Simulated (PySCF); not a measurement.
# C2H3F: NMR shifts, electronic excitations and K edges in gas and solvents

Aim: compute the NMR shifts, electronic excitations and K edges of C2H3F (`C=CF`), and see what a dielectric continuum does where one was used.

Computed with PySCF 2.14.0, with density-fitted response routines of our own, on a single molecule, in the gas phase or a continuum. Atoms count from 0, in the outputs and in this text.

**Measured values to compare with.**

Pretsch, Buehlmann, Badertscher, Structure Determination of Organic Compounds, 4th ed. (2009) reports, for a solution: ¹H shift of H5 against TMS 6.17 ppm; ¹H shift of H3 against TMS 4.03 ppm; ¹H shift of H4 against TMS 4.37 ppm.

From G. Saielli, R. Bini, A. Bagno, Computational 19F NMR. 2. Organic compounds, RSC Adv. 2014, ESI (exp. from Berger-Braun-Kalinowski 1994 and Everett 1995): ¹⁹F shift of F2 against CFCl3 (phase not stated) -113 ppm.

NIST CCCBDB Release 22 (SRD 101), experimental dipoles reports, for the gas: dipole moment 1.43 D.

The results are compared with them further down.

### 1 The starting structure

6 atoms, charge 0, multiplicity 1; geometry from: GFN2-xTB.

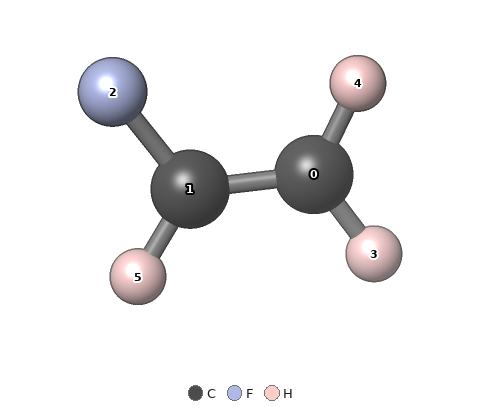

The starting geometry (carbon dark grey, fluorine light blue, hydrogen pink), atoms numbered; sticks join atoms by distance.

### 2 Geometry optimisation at PBE0-D3(BJ)/def2-SVP

What the job is given:

```
{"job": {"xc": "PBE0", "basis": "def2-SVP", "d3": "d3bj", "grid": 1, "kind": "geom"}, "charge": 0, "multiplicity": 1}
C      0.689561    -0.117150    -0.037370
C     -0.616525     0.026985    -0.002170
F     -1.195397     1.166595     0.406140
H      1.128375    -1.039093    -0.367369
H      1.349143     0.677902     0.261777
H     -1.352034    -0.713249    -0.282582
```

Standard output:

```text
step   0  E = -177.49749351  max force = 0.017258
step   1  E = -177.49832808  max force = 0.003291
step   2  E = -177.49831838  max force = 0.001980
step   3  E = -177.49833844  max force = 0.001060
step   4  E = -177.49834224  max force = 0.000410
optimisation converged
```

Wall time 5.2 s (1 thread, shared host).

Along the way:

```
step  energy from step 0 (eV)  largest force component (eV/Å)
   0                   0.0000                          0.8874
   1                  -0.0227                          0.1692
   2                  -0.0224                          0.1018
   3                  -0.0230                          0.0545
   4                  -0.0231                          0.0211
```

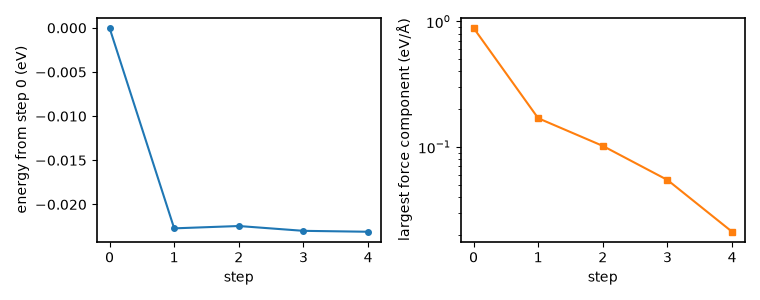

Energy and force, step by step.

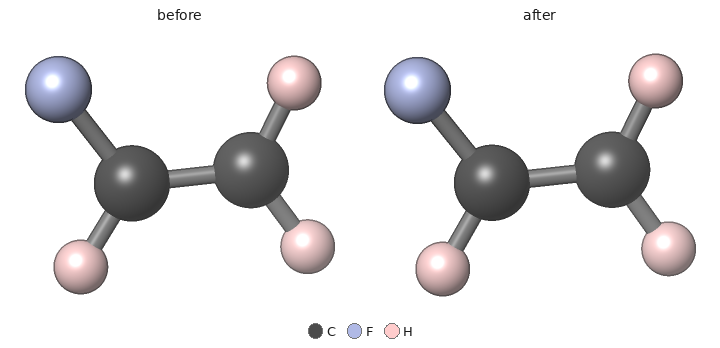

The geometry before (left) and after (right).

Close pairs (by a distance rule), those that changed most:

```
 bond  before (Å)  after (Å)  change (Å)
C0–H3       1.073      1.090      +0.017
C0–H4       1.075      1.092      +0.016
C1–H5       1.081      1.095      +0.015
C1–F2       1.342      1.329      -0.013
C0–C1       1.314      1.326      +0.011
```

The final coordinates are the input of the step that follows.

```csv
at the end point,value
point group (found at 0.08 Å tolerance),Cs
"rotational constants (GHz, main isotopes)","66.006, 10.635, 9.159"
dipole moment (D),1.26
```

### 3 Nuclear shieldings: PBE0/pcSseg-1 in acetone

What the job is given:

```
{"job": {"kind": "nmr", "xc": "PBE0", "basis": "pcSseg-1", "solvent": "acetone", "pop": true}, "charge": 0, "multiplicity": 1}
C      0.764631    -0.114965    -0.076824
C     -0.552505     0.035629    -0.057482
F     -1.143553     1.165626     0.316497
H      1.193400    -1.064776    -0.397793
H      1.430544     0.697016     0.222423
H     -1.274292    -0.736507    -0.344342
```

Method: GIAO PBE0/pcSseg-1 NMR shielding, non-relativistic, IEF-PCM acetone.

Standard output:

```text
coarse grid: 5120 points
cycle   1  E = -177.5608345321  dE =  2.491e-01  |g| = 4.262e-01  |ddm| = 2.004e+00
cycle   2  E = -177.5409667674  dE =  1.987e-02  |g| = 5.437e-01  |ddm| = 5.091e-01
cycle   3  E = -177.5934274571  dE = -5.246e-02  |g| = 4.973e-02  |ddm| = 3.002e-01
cycle   4  E = -177.5939738088  dE = -5.464e-04  |g| = 1.749e-02  |ddm| = 4.469e-02
cycle   5  E = -177.5940398331  dE = -6.602e-05  |g| = 5.034e-03  |ddm| = 1.315e-02
cycle   6  E = -177.5940435043  dE = -3.671e-06  |g| = 2.144e-03  |ddm| = 4.403e-03
final grid: 50136 points
cycle   7  E = -177.6179937823  dE = -1.366e-05  |g| = 3.674e-03  |ddm| = 1.146e-02
cycle   8  E = -177.6179926793  dE =  1.103e-06  |g| = 4.328e-03  |ddm| = 5.183e-03
cycle   9  E = -177.6179970893  dE = -4.410e-06  |g| = 6.474e-04  |ddm| = 2.830e-03
cycle  10  E = -177.6179971812  dE = -9.194e-08  |g| = 9.583e-05  |ddm| = 4.388e-04
cycle  11  E = -177.6179971831  dE = -1.880e-09  |g| = 5.708e-05  |ddm| = 9.708e-05
cycle  12  E = -177.6179971836  dE = -5.321e-10  |g| = 5.749e-06  |ddm| = 3.388e-05
converged SCF energy = -177.6179971836

GIAO shielding tensors (ppm)
atom      isotropic    diamagn.    paramagn.     s11        s22        s33       span
  0 C       83.958     257.352    -173.394    -25.700    114.963    162.611    188.311
  1 C       19.418     250.507    -231.090    -89.379     67.497     80.136    169.515
  2 F      284.893     473.234    -188.341    183.389    272.934    398.355    214.966
  3 H       26.348      29.728      -3.380     24.606     25.846     28.591      3.985
  4 H       26.105      29.711      -3.606     23.308     25.115     29.892      6.584
  5 H       24.271      28.897      -4.626     21.809     24.327     26.677      4.868
```

It took 3.6 s on 1 thread, shared host.

Shifts follow as δ = σ(reference) − σ, with reference shieldings (ppm) from runs at the same level and on the same kind of geometry: ¹H TMS 31.24, ¹³C TMS 185.4, ¹⁹F CFCl3 180.4. The references are single molecules in the same continuum, so shifts against H2O, NH3, PH3, H3PO4 or CFCl3 are not on the usual liquid scales and can be off by tens of ppm.

```
atoms                         environment  σ (ppm)  δ (ppm)    measured
   C1                           alkene CH     19.4    166.0           –
   C0                terminal =CH2 carbon     84.0    101.5           –
   H5            hydrogen on an alkene CH    24.27     6.97    6.17 [a]
   H4  hydrogen on a terminal =CH2 carbon    26.11     5.14    4.37 [a]
   H3  hydrogen on a terminal =CH2 carbon    26.35     4.89    4.03 [a]
   F2                    vinylic fluorine    284.9   -104.5  -113.0 [b]
```

Sources of the measured values: [a] solution, not stated per compound (mostly CDCl3 or CCl4); Pretsch, Buehlmann, Badertscher, Structure Determination of Organic Compounds, 4th ed. (2009), against TMS; [b] G. Saielli, R. Bini, A. Bagno, Computational 19F NMR. 2. Organic compounds, RSC Adv. 2014, ESI (exp. from Berger-Braun-Kalinowski 1994 and Everett 1995), against CFCl3.

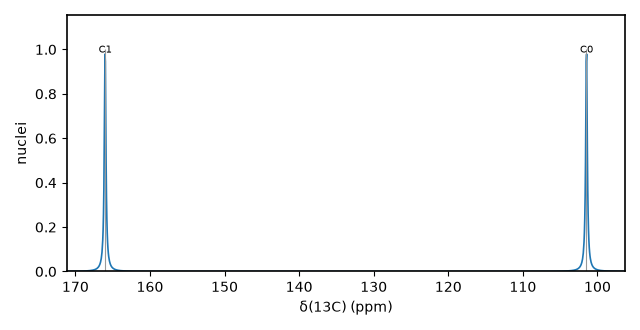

¹³C lines at the computed shifts, without couplings. Lines are broadened to a width of 0.26 ppm (Lorentzian).

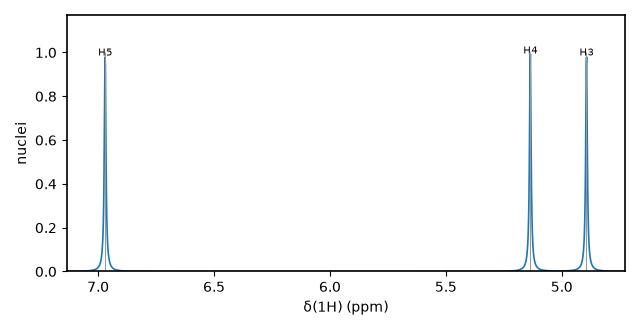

¹H lines at the computed shifts, without couplings. Lines are broadened to a width of 0.01 ppm (Lorentzian).

The run also stored atomic charges by several schemes (e):

```csv
atoms,Mulliken,IAO,Hirshfeld,ESP fit
C0,-0.31,-0.38,-0.13,-0.64
C1,0.15,0.15,0.04,0.16
F2,-0.28,-0.28,-0.10,-0.17
```

IAO charges:

| atom | value (e) |
| --- | --- |
| C0 | -0.38 |
| C1 | 0.15 |
| F2 | -0.28 |
| H3 | 0.18 |
| H4 | 0.17 |
| H5 | 0.17 |

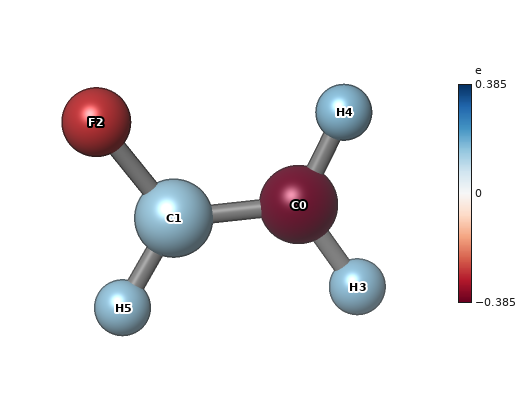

IAO charges, as colours on the atoms.

Mayer bond orders: C0–C1 1.95, C1–F2 0.95.

### 4 NMR shieldings: PBE0/pcSseg-1 in chloroform

What the job is given:

```
{"job": {"kind": "nmr", "xc": "PBE0", "basis": "pcSseg-1", "solvent": "chloroform", "pop": false}, "charge": 0, "multiplicity": 1}
C      0.764631    -0.114965    -0.076824
C     -0.552505     0.035629    -0.057482
F     -1.143553     1.165626     0.316497
H      1.193400    -1.064776    -0.397793
H      1.430544     0.697016     0.222423
H     -1.274292    -0.736507    -0.344342
```

Method: GIAO PBE0/pcSseg-1 NMR shielding, non-relativistic, IEF-PCM chloroform.

Standard output:

```text
coarse grid: 5120 points
cycle   1  E = -177.5595982443  dE =  2.503e-01  |g| = 4.281e-01  |ddm| = 2.004e+00
cycle   2  E = -177.5387427786  dE =  2.086e-02  |g| = 5.502e-01  |ddm| = 5.192e-01
cycle   3  E = -177.5925523448  dE = -5.381e-02  |g| = 5.153e-02  |ddm| = 3.073e-01
cycle   4  E = -177.5931409805  dE = -5.886e-04  |g| = 1.878e-02  |ddm| = 4.779e-02
cycle   5  E = -177.5932158066  dE = -7.483e-05  |g| = 5.647e-03  |ddm| = 1.439e-02
cycle   6  E = -177.5932207708  dE = -4.964e-06  |g| = 2.175e-03  |ddm| = 4.873e-03
final grid: 50136 points
cycle   7  E = -177.6171765686  dE = -1.357e-05  |g| = 3.664e-03  |ddm| = 1.145e-02
cycle   8  E = -177.6171752449  dE =  1.324e-06  |g| = 4.418e-03  |ddm| = 5.298e-03
cycle   9  E = -177.6171798624  dE = -4.617e-06  |g| = 6.613e-04  |ddm| = 2.940e-03
cycle  10  E = -177.6171799609  dE = -9.855e-08  |g| = 1.045e-04  |ddm| = 4.609e-04
cycle  11  E = -177.6171799631  dE = -2.172e-09  |g| = 6.410e-05  |ddm| = 1.066e-04
cycle  12  E = -177.6171799637  dE = -6.534e-10  |g| = 5.547e-06  |ddm| = 3.755e-05
converged SCF energy = -177.6171799637

GIAO shielding tensors (ppm)
atom      isotropic    diamagn.    paramagn.     s11        s22        s33       span
  0 C       83.988     257.316    -173.328    -25.518    115.188    162.294    187.812
  1 C       19.696     250.380    -230.684    -88.845     67.558     80.374    169.218
  2 F      283.139     473.056    -189.917    181.151    271.413    396.853    215.702
  3 H       26.428      29.807      -3.379     24.656     25.947     28.681      4.026
  4 H       26.133      29.739      -3.606     23.355     25.133     29.910      6.554
  5 H       24.336      28.982      -4.646     21.894     24.372     26.742      4.848
```

Wall time 2.5 s (1 thread, shared host).

In short: δ C1 165.5, C0 101.2, F2 -103.5, H5 6.91, H4 5.11 ppm.

### 5 Nuclear shieldings: WP04/pcSseg-1 in chloroform

What the job is given:

```
{"job": {"kind": "nmr", "xc": "WP04", "basis": "pcSseg-1", "solvent": "chloroform", "pop": false}, "charge": 0, "multiplicity": 1}
C      0.764631    -0.114965    -0.076824
C     -0.552505     0.035629    -0.057482
F     -1.143553     1.165626     0.316497
H      1.193400    -1.064776    -0.397793
H      1.430544     0.697016     0.222423
H     -1.274292    -0.736507    -0.344342
```

Level: GIAO WP04/pcSseg-1 NMR shielding, non-relativistic, IEF-PCM chloroform.

Standard output:

```text
coarse grid: 5120 points
cycle   1  E = -181.3708172696  dE =  2.357e-01  |g| = 7.092e-01  |ddm| = 2.069e+00
cycle   2  E = -181.2920605168  dE =  7.876e-02  |g| = 9.962e-01  |ddm| = 9.070e-01
cycle   3  E = -181.4492260089  dE = -1.572e-01  |g| = 1.117e-01  |ddm| = 5.705e-01
cycle   4  E = -181.4520601820  dE = -2.834e-03  |g| = 2.305e-02  |ddm| = 8.290e-02
cycle   5  E = -181.4521602146  dE = -1.000e-04  |g| = 1.124e-02  |ddm| = 2.035e-02
cycle   6  E = -181.4521862042  dE = -2.599e-05  |g| = 3.061e-03  |ddm| = 8.979e-03
cycle   7  E = -181.4521885168  dE = -2.313e-06  |g| = 1.903e-04  |ddm| = 2.046e-03
final grid: 50136 points
cycle   8  E = -181.4859253418  dE = -2.161e-05  |g| = 5.764e-03  |ddm| = 1.414e-02
cycle   9  E = -181.4859189671  dE =  6.375e-06  |g| = 8.492e-03  |ddm| = 7.943e-03
cycle  10  E = -181.4859323153  dE = -1.335e-05  |g| = 1.076e-03  |ddm| = 4.776e-03
cycle  11  E = -181.4859325249  dE = -2.096e-07  |g| = 1.598e-04  |ddm| = 7.695e-04
cycle  12  E = -181.4859325266  dE = -1.719e-09  |g| = 1.334e-04  |ddm| = 1.784e-04
cycle  13  E = -181.4859325311  dE = -4.469e-09  |g| = 8.814e-06  |ddm| = 8.908e-05
cycle  14  E = -181.4859325311  dE = -1.680e-11  |g| = 7.858e-07  |ddm| = 6.162e-06
converged SCF energy = -181.4859325311

GIAO shielding tensors (ppm)
atom      isotropic    diamagn.    paramagn.     s11        s22        s33       span
  0 C       70.751     257.529    -186.778    -38.122     98.758    151.617    189.739
  1 C        8.359     251.340    -242.981    -97.393     54.679     67.792    165.185
  2 F      290.691     476.100    -185.409    194.488    287.648    389.936    195.448
  3 H       26.847      30.179      -3.332     25.228     26.399     28.914      3.686
  4 H       26.591      30.109      -3.518     24.016     25.610     30.146      6.130
  5 H       24.876      29.535      -4.659     22.598     24.952     27.078      4.481
```

Wall time 3.3 s (1 thread, shared host).

Key values: δ C1 164.8, C0 102.4, F2 -110.7, H5 6.67, H4 4.96 ppm.

### 6 Shielding tensors: wB97X-D/pcSseg-1 in chloroform

What the job is given:

```
{"job": {"kind": "nmr", "xc": "wB97X-D", "basis": "pcSseg-1", "solvent": "chloroform", "pop": false}, "charge": 0, "multiplicity": 1}
C      0.764631    -0.114965    -0.076824
C     -0.552505     0.035629    -0.057482
F     -1.143553     1.165626     0.316497
H      1.193400    -1.064776    -0.397793
H      1.430544     0.697016     0.222423
H     -1.274292    -0.736507    -0.344342
```

Method: GIAO wB97X-D/pcSseg-1 NMR shielding, non-relativistic, IEF-PCM chloroform.

Standard output:

```text
coarse grid: 5120 points
cycle   1  E = -177.6909300976  dE =  2.801e-01  |g| = 4.531e-01  |ddm| = 1.979e+00
cycle   2  E = -177.6945719205  dE = -3.642e-03  |g| = 4.759e-01  |ddm| = 4.426e-01
cycle   3  E = -177.7285845733  dE = -3.401e-02  |g| = 3.159e-02  |ddm| = 2.228e-01
cycle   4  E = -177.7287635021  dE = -1.789e-04  |g| = 1.417e-02  |ddm| = 2.528e-02
cycle   5  E = -177.7288061071  dE = -4.261e-05  |g| = 6.092e-03  |ddm| = 1.377e-02
cycle   6  E = -177.7288146543  dE = -8.547e-06  |g| = 7.625e-04  |ddm| = 4.272e-03
final grid: 50136 points
cycle   7  E = -177.7546541018  dE = -6.274e-05  |g| = 4.419e-03  |ddm| = 2.116e-02
cycle   8  E = -177.7546542291  dE = -1.273e-07  |g| = 4.651e-03  |ddm| = 5.041e-03
cycle   9  E = -177.7546571523  dE = -2.923e-06  |g| = 2.957e-04  |ddm| = 2.231e-03
cycle  10  E = -177.7546571790  dE = -2.673e-08  |g| = 5.227e-05  |ddm| = 5.317e-04
cycle  11  E = -177.7546571801  dE = -1.095e-09  |g| = 2.273e-05  |ddm| = 9.063e-05
cycle  12  E = -177.7546571803  dE = -2.145e-10  |g| = 1.132e-05  |ddm| = 3.412e-05
converged SCF energy = -177.7546571803

GIAO shielding tensors (ppm)
atom      isotropic    diamagn.    paramagn.     s11        s22        s33       span
  0 C       83.107     257.361    -174.254    -27.974    114.943    162.351    190.324
  1 C       18.916     250.545    -231.629    -92.536     68.777     80.506    173.042
  2 F      292.024     473.393    -181.369    193.252    281.351    401.468    208.216
  3 H       26.529      29.914      -3.385     24.738     26.054     28.795      4.056
  4 H       26.225      29.821      -3.596     23.416     25.216     30.044      6.628
  5 H       24.455      29.095      -4.639     22.048     24.432     26.886      4.838
```

Run time: 2.8 s. Hardware: 1 thread, shared host.

In short: δ C1 166.4, C0 102.2, F2 -102.6, H5 6.91, H4 5.14 ppm.

### 7 Ultraviolet spectrum: CAM-B3LYP/def2-SVPD

What the job is given:

```
{"job": {"kind": "uv", "xc": "CAM-B3LYP", "basis": "def2-SVPD", "dynamic": true, "nstates": 6, "ntriplets": 0}, "charge": 0, "multiplicity": 1}
C      0.764631    -0.114965    -0.076824
C     -0.552505     0.035629    -0.057482
F     -1.143553     1.165626     0.316497
H      1.193400    -1.064776    -0.397793
H      1.430544     0.697016     0.222423
H     -1.274292    -0.736507    -0.344342
```

With the program's defaults for keys left out, this is: TDDFT CAM-B3LYP/def2-SVPD, vertical, gas phase, core orbitals frozen in the response.

Standard output:

```text
coarse grid: 5120 points
cycle   1  E = -177.5696288848  dE =  2.595e-01  |g| = 4.230e-01  |ddm| = 2.936e+00
cycle   2  E = -177.5637931495  dE =  5.836e-03  |g| = 4.893e-01  |ddm| = 6.877e-01
cycle   3  E = -177.6048593994  dE = -4.107e-02  |g| = 3.423e-02  |ddm| = 3.466e-01
cycle   4  E = -177.6050676530  dE = -2.083e-04  |g| = 1.248e-02  |ddm| = 4.230e-02
cycle   5  E = -177.6050962942  dE = -2.864e-05  |g| = 7.001e-03  |ddm| = 1.922e-02
cycle   6  E = -177.6051072393  dE = -1.095e-05  |g| = 1.084e-03  |ddm| = 7.058e-03
cycle   7  E = -177.6051075617  dE = -3.224e-07  |g| = 3.582e-04  |ddm| = 1.552e-03
final grid: 50136 points
cycle   8  E = -177.6327786918  dE = -1.214e-05  |g| = 2.598e-03  |ddm| = 3.008e-02
cycle   9  E = -177.6327784922  dE =  1.996e-07  |g| = 3.018e-03  |ddm| = 5.291e-03
cycle  10  E = -177.6327800760  dE = -1.584e-06  |g| = 3.092e-04  |ddm| = 2.050e-03
cycle  11  E = -177.6327800937  dE = -1.768e-08  |g| = 7.039e-05  |ddm| = 3.171e-04
cycle  12  E = -177.6327800949  dE = -1.203e-09  |g| = 2.081e-05  |ddm| = 1.168e-04
cycle  13  E = -177.6327800950  dE = -1.033e-10  |g| = 5.920e-06  |ddm| = 2.578e-05
converged SCF energy = -177.6327800950

Static polarisability (au): isotropic 27.291, principal 20.586 25.710 35.577

Singlet excitations
state   eV       nm        f      main configurations
  1   7.4013    167.5   0.04427   H->L+1 0.96
  2   7.6596    161.9   0.33368   H->L 0.96
  3   8.0711    153.6   0.00749   H->L+2 0.91
  4   8.8108    140.7   0.00262   H->L+3 0.72, H-1->L 0.15
  5   8.9095    139.2   0.00086   H-1->L 0.82, H->L+3 0.11
  6   9.2743    133.7   0.00184   H->L+4 0.79, H->L+3 0.11
```

It took 5.8 s on 1 thread, shared host.

The orbitals next to the gap, with their largest atomic shares:

| orbital | eV | atoms |
| --- | --- | --- |
| HOMO−3 | -14.99 | F2 80 %, C1 15 % |
| HOMO−2 | -13.15 | C0 40 %, H3 20 %, F2 20 % |
| HOMO−1 | -12.25 | F2 42 %, C1 24 %, C0 15 % |
| HOMO | -9.17 | C0 41 %, C1 33 %, F2 16 % |
| LUMO | 1.27 | C1 37 %, C0 34 %, F2 8 % |
| LUMO+1 | 1.60 | C1 34 %, C0 29 %, H3 13 % |
| LUMO+2 | 2.14 | H4 23 %, C0 22 %, H5 18 % |

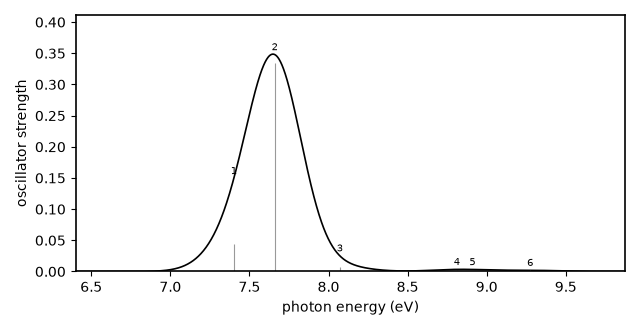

Absorption spectrum from the 6 singlet states computed; above the last one it falls off for lack of states. Lines are broadened to a width of 0.40 eV (Gaussian).

Further results of this job:

```csv
property,computed,measured
dipole moment (D),1.41,1.43
polarisability (Å³),4.04,–
HOMO–LUMO gap (eV),10.44,–
−ε(HOMO) (eV),9.17,–
C6 with itself (au),320,–
```

Measured: gas; NIST CCCBDB Release 22 (SRD 101), experimental dipoles.

### 8 TDDFT and polarisability: CAM-B3LYP/def2-SVPD in acetone

What the job is given:

```
{"job": {"kind": "uv", "xc": "CAM-B3LYP", "basis": "def2-SVPD", "solvent": "acetone", "nstates": 6, "ntriplets": 0}, "charge": 0, "multiplicity": 1}
C      0.764631    -0.114965    -0.076824
C     -0.552505     0.035629    -0.057482
F     -1.143553     1.165626     0.316497
H      1.193400    -1.064776    -0.397793
H      1.430544     0.697016     0.222423
H     -1.274292    -0.736507    -0.344342
```

Method: TDDFT CAM-B3LYP/def2-SVPD, vertical, IEF-PCM acetone (non-equilibrium linear response), core orbitals frozen in the response.

Standard output:

```text
coarse grid: 5120 points
cycle   1  E = -177.5748637255  dE =  2.544e-01  |g| = 4.139e-01  |ddm| = 2.935e+00
cycle   2  E = -177.5714785320  dE =  3.385e-03  |g| = 4.647e-01  |ddm| = 6.723e-01
cycle   3  E = -177.6082839596  dE = -3.681e-02  |g| = 3.305e-02  |ddm| = 3.382e-01
cycle   4  E = -177.6084641871  dE = -1.802e-04  |g| = 1.453e-02  |ddm| = 3.957e-02
cycle   5  E = -177.6085056373  dE = -4.145e-05  |g| = 6.593e-03  |ddm| = 1.887e-02
cycle   6  E = -177.6085153452  dE = -9.708e-06  |g| = 8.747e-04  |ddm| = 6.667e-03
final grid: 50136 points
cycle   7  E = -177.6361687097  dE = -1.182e-05  |g| = 2.376e-03  |ddm| = 3.067e-02
cycle   8  E = -177.6361683852  dE =  3.245e-07  |g| = 2.890e-03  |ddm| = 4.550e-03
cycle   9  E = -177.6361697402  dE = -1.355e-06  |g| = 1.689e-04  |ddm| = 1.769e-03
cycle  10  E = -177.6361697456  dE = -5.403e-09  |g| = 6.916e-05  |ddm| = 2.550e-04
cycle  11  E = -177.6361697469  dE = -1.304e-09  |g| = 9.073e-06  |ddm| = 1.126e-04
cycle  12  E = -177.6361697470  dE = -2.092e-11  |g| = 5.137e-06  |ddm| = 1.837e-05
converged SCF energy = -177.6361697470

Static polarisability (au): isotropic 34.365, principal 25.886 31.704 45.504

Singlet excitations
state   eV       nm        f      main configurations
  1   7.4141    167.2   0.05865   H->L+1 0.97
  2   7.5306    164.6   0.38794   H->L 0.97
  3   8.1900    151.4   0.01159   H->L+2 0.92
  4   8.8635    139.9   0.00002   H-1->L 0.65, H->L+3 0.30
  5   8.9651    138.3   0.00068   H->L+3 0.57, H-1->L 0.32
  6   9.3936    132.0   0.00002   H->L+4 0.80
```

Wall time 3.9 s (1 thread, shared host).

Key values: HOMO -9.09 eV, LUMO 1.41 eV; lowest singlet 7.41 eV.

[end of part 1 of 2]
